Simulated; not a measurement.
# Magnetic order in a calculation of Gd₂SeO₂

Gd₂SeO₂ in the trigonal space group P3̄m1. Collinear spins, LDA+U. Arrows show the moments; their direction in space is only a way to draw them. Other atoms are drawn small. Thin lines mark a cell that repeats in the calculation.

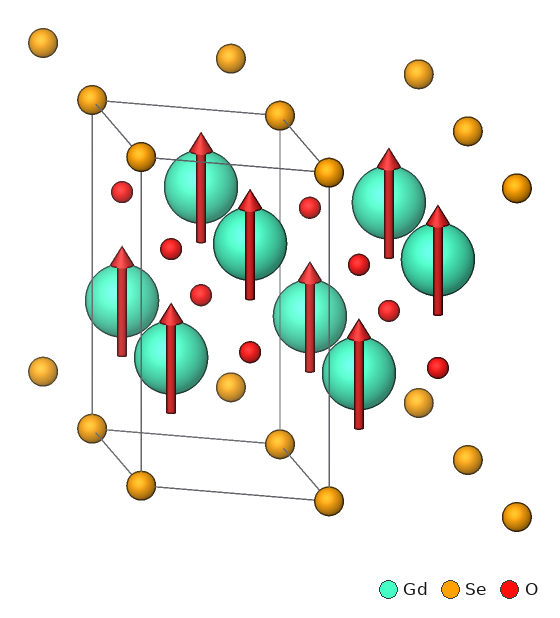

The Gd atoms carry 6.82 μB each, as the program attributes them to the atoms. All Gd moments point the same way: the order is ferromagnetic. One run doesn't tell whether another order has a lower energy.

Cost of the run (SCF, LDA+U, spin-polarised, Gd2SeO2, 5 atoms, k-mesh 10×10×6, cutoff 420 eV): 12 s of wall time on 4 threads of Arm Neoverse V2, shared host.
